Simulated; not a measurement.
# KCl: band edges and thermopower

KCl, cubic, space group Pm3̄m (No. 221), a = 3.635 Å. Bands from the unnamed code (LDA, 18 × 18 × 18 k-points) were interpolated to a fine mesh. Transport follows from them with one relaxation time τ for all states and with bands that stay as they are when carriers are added.

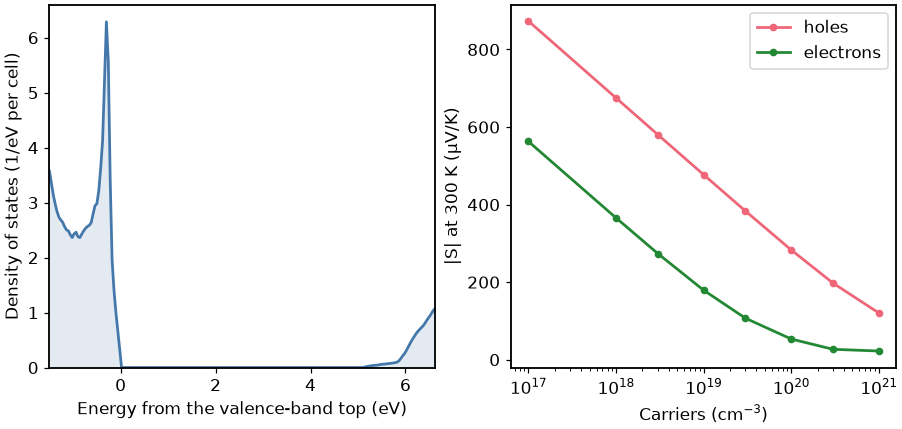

The computed gap is 5.12 eV; gaps from LDA are as a rule too small. Within 0.3 eV of the edges of the gap the cell has 0.71 states below and 0.0089 above, both spins counted. Where an edge holds more states, the same number of carriers leaves the Fermi level further out of the band, so |S| is larger for holes: 283 against 53 µV/K for electrons at 10²⁰ cm⁻³. A crystal with so wide a gap can hardly be doped like this; the curves show what its bands alone would give. This is not the usual form of KCl, which has the space group Fm3̄m.

Measured cost of this study's runs, whether or not they are used above (unnamed code, LDA, KCl, 2 atoms, k-mesh 6×6×6, cutoff 420 eV), all on 4 threads of Arm Neoverse V2, shared host:

| run | dense mesh | runs | wall time |
| --- | --- | --- | --- |
| SCF | – | 2 | 0.27 to 0.34 s each |
| SCF, dense-mesh levels and bands, from a saved state | 18×18×18 | 1 | 1.4 s |
| SCF and states at listed k-points, from a saved state | – | 1 | 1.3 s |
